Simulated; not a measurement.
# The cluster YHO₂: reading failed and doubtful runs

Aim: try 3 inputs for the cluster YHO₂ as typed, read how each ends, and find what has to change.

Method: the settings change from run to run; program: unnamed code, Gaussian basis.

3 further runs of the same task are left out: 3 set aside as unsound or not needed. Runs told in other sessions of the task aren't counted.

## (1) The geometry

The geometry comes from an earlier relaxation with PBE-D4 in a triple-zeta def2 set; it is a stationary point. Y takes a core potential in def2 sets; no spin-orbit term is included.

4 atoms, charge 0, spin multiplicity 1.

Atoms are counted from 1 here; the program's logs count them from 0.

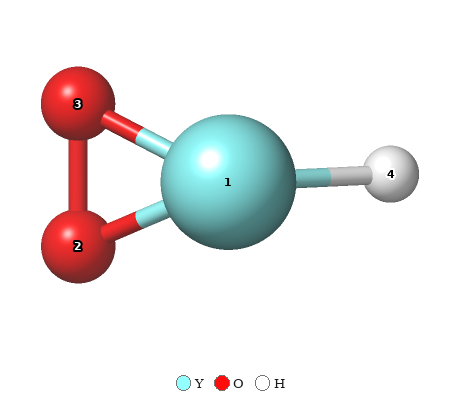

The geometry (yttrium teal, oxygen red, hydrogen white); atoms are numbered from 1 in the order of the file.

## (2) Attempt 1

Contents of in.yaml:

```yaml
crystal:
  periodic: [false, false, false]
  atoms:
    - {symbol: Y, position_ang: [-0.773470, 0.079111, -0.299570]}
    - {symbol: O, position_ang: [1.063582, -0.533673, -0.861359]}
    - {symbol: O, position_ang: [0.913146, 0.945082, -0.578954]}
    - {symbol: H, position_ang: [-1.170043, -0.315174, 1.612371]}
basis:
  gaussian: {orbitals: def2-SVPD, fitting: {mean_field: cc-pVTZ-jkfit}}
hamiltonian: {xc: {name: wB97M-V}}
output: {forces: true}
```

Launch:

```console
$ dft run in.yaml --threads 4 --pin off --events-out ev --progress --plain --max-ram 3916MiB
```

The log of the run:

```text
Functional definition: wB97M-V
  name "wB97M-V"
  cite "Mardirossian & Head-Gordon, J. Chem. Phys. 144, 214110 (2016) doi:10.1063/1.4952647"
  cite "Becke, J. Chem. Phys. 107, 8554 (1997) doi:10.1063/1.475007"
  cite "Vydrov & Van Voorhis, J. Chem. Phys. 133, 244103 (2010) doi:10.1063/1.3521275"
  # Of w^i u^j: cxij and so on, Table III.
  parameter omega = 0.3/bohr
  parameter cx = 0.15
  parameter cx01 = 1.007
  parameter cx10 = 0.259
  parameter css00 = 0.443
  parameter css04 = -1.437
  parameter css10 = -4.535
  parameter css20 = -3.390
  parameter css43 = 4.278
  parameter cos00 = 1.000
  parameter cos10 = 1.358
  parameter cos20 = 2.924
  parameter cos21 = -8.812
  parameter cos60 = -1.390
  parameter cos61 = 9.142
  parameter b = 6.0
  parameter c = 0.01
  gx(w, u) = 1 - cx + cx01*u + cx10*w
  gss(w, u) = css00 + css04*u^4 + css10*w + css20*w^2 + css43*w^4*u^3
  gos(w, u) = cos00 + cos10*w + (cos20 + cos21*u)*w^2 + (cos60 + cos61*u)*w^6
  exchange = spin_sum(e_x_unif_sr(omega)*gx(b97_w, b97_u_x)) + cx*exact_x_sr(omega) + exact_x_lr(omega)
  correlation = spin_sum(e_c_pw_mod_same_spin*gss(b97_w, b97_u_same))
      + integral(e_c_pw_mod_opposite_spin*gos(b97_w_opposite, b97_u_opposite)) + vv10(b, c)
Error: <dir> the basis set cc-pVTZ-JKFIT has no functions for Y
```

Wall time 0.1 s (4 threads of AMD EPYC 7B13, shared host).

What is wrong: Refused before any calculation. The fitting set named has no entry for an element of this molecule. Cure: leave the fitting key out, or name a set that covers all elements and suits the basis. Its coordinates are also moved off the relaxed structure.

## (3) Attempt 2

Contents of in.yaml:

```yaml
crystal:
  periodic: [false, false, false]
  atoms:
    - {symbol: Y, position_ang: [-1.768841, -0.052717, -0.492824]}
    - {symbol: O, position_ang: [2.237623, -1.213772, -1.913980]}
    - {symbol: O, position_ang: [1.995688, 2.047806, -1.406560]}
    - {symbol: H, position_ang: [-2.464448, -0.781317, 3.813363]}
basis:
  gaussian: {orbitals: def2-SVP}
hamiltonian: {xc: {name: r2SCAN50}, dispersion: d3bj}
scf: {omitted_lower_state_checks: [starts]}
```

The command is unchanged.

The log of the run (excerpt; [...] marks lines left out):

```text
Warning: the engine holds no damping parameters fitted to this dispersion correction and functional, so the run takes those fitted to r2scan50 beside the three-body term, which d3bj leaves out (hamiltonian.dispersion, under Limitations)
Functional definition: r2SCAN50
  name "r2SCAN50"
  cite "Bursch, Neugebauer, Ehlert & Grimme, J. Chem. Phys. 156, 134105 (2022) doi:10.1063/5.0086040"
  cite "Furness, Kaplan, Ning, Perdew & Sun, J. Phys. Chem. Lett. 11, 8208 (2020) doi:10.1021/acs.jpclett.0c02405"
  cite "Furness, Kaplan, Ning, Perdew & Sun, J. Phys. Chem. Lett. 11, 9248 (2020) doi:10.1021/acs.jpclett.0c03077"
  parent r2scan
[...]
720 factors; their error is unknown
[...]
mean field -5124.34579361 eV, -188.3162345089 hartree, gradient 3.3e-6 eV, S^2 0.000000; 0 other end points of the search recorded, 0 dependent functions left out
reference -5124.34580541 eV, -188.3162349425 hartree; 14, 14 occupied and 50, 50 virtual orbitals, 720 factors
Total energy: -5124.37091795 eV, -188.3171578112 hartree
Checks for a lower state left out: starts
```

Wall time 4.7 s (4 threads of AMD EPYC 7B13, shared host).

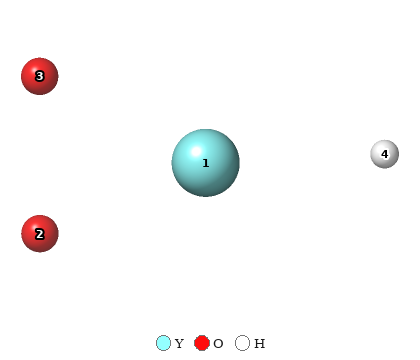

The geometry of this input.

**Diagnosis.** It ended without an error, which proves nothing about the input. The geometry is stretched to more than twice its size. The shortest distance is 3.31 Å (O2–O3), against 1.50 Å in the relaxed molecule. Its energy is no property of the relaxed molecule. Fix: use the relaxed coordinates.

## (4) Attempt 3

Contents of in.yaml:

```yaml
crystal:
  periodic: [false, false, false]
  atoms:
    - {symbol: Y, position_ang: [-0.623771, 0.176247, -0.266547]}
    - {symbol: O, position_ang: [1.189526, -0.388471, -0.845114]}
    - {symbol: O, position_ang: [0.879727, 0.876735, -0.765640]}
    - {symbol: H, position_ang: [-1.477165, -0.218851, 1.568382]}
basis:
  gaussian: {orbitals: def2-TZVP, point_charges: [{charge: 2.00, position_ang: [5.164, 0.245, -0.494]}]}
magnetization: {spin_polarized: true, initial_magnetization: 0}
hamiltonian: {xc: {name: M06-2X}}
scf: {lower_state_search: full}
output: {forces: true}
```

The command is unchanged.

The log of the run:

```text
Error: YAML parse error: error: line 11 column 19: hamiltonian.xc: no functional is named "M06-2X"; the names, which are not case-sensitive, are SVWN5, SPW92, PBE, PBE0, PBEsol, revPBE, revPBE0, RPBE, rPW86-PBE, HSE06, wPBEh, LC-wPBE, HISS, HF, BLYP, B3LYP, B3LYP5, BHLYP, CAM-B3LYP, r2SCAN, r2SCANh, r2SCAN0, r2SCAN50, B97, wB97, wB97X, wB97X-V, B97M-V, wB97M-V, B2PLYP, B2GP-PLYP, PBE0-DH, PBE-QIDH
  --> <input>:11:19
   |
 9 |   gaussian: {orbitals: def2-TZVP, point_charges: [{charge: 2.00, position_ang: [5.1…
10 | magnetization: {spin_polarized: true, initial_magnetization: 0}
11 | hamiltonian: {xc: {name: M06-2X}}
   |                   ^ hamiltonian.xc: no functional is named "M06-2X"; the names, which are not case-sensitive, are SVWN5, SPW92, PBE, PBE0, PBEsol, revPBE, revPBE0, RPBE, rPW86-PBE, HSE06, wPBEh, LC-wPBE, HISS, HF, BLYP, B3LYP, B3LYP5, BHLYP, CAM-B3LYP, r2SCAN, r2SCANh, r2SCAN0, r2SCAN50, B97, wB97, wB97X, wB97X-V, B97M-V, wB97M-V, B2PLYP, B2GP-PLYP, PBE0-DH, PBE-QIDH
12 | scf: {lower_state_search: full}
13 | output: {forces: true}
   |
```

Run time: 0.05 s. Hardware: 4 threads of AMD EPYC 7B13, shared host.

**Diagnosis.** The program refused the input. The method's name isn't one that the program takes here. Its coordinates are also moved off the relaxed structure (shortest distance 1.31 Å, against 1.50 Å), and have to be restored too. Fix: name a functional that the program knows, and remove the point charge.

## (5) Summary

```tsv
attempt	level	ended	cause	time
1	wB97M-V/def2-SVPD	refused	the fitting set named has no entry for an element of this molecule	0.1 s
2	r2SCAN50/def2-SVP	converged	the geometry is stretched to more than twice its size	4.7 s
3	M06-2X/def2-TZVP	refused	the method's name isn't one that the program takes here	0.05 s
```

**Reading.** 2 refused, 1 converged. A refusal costs next to no computing time. The dangerous case is the input that converges on a wrong geometry, charge, spin, basis or grid: often only a look at the input shows it.
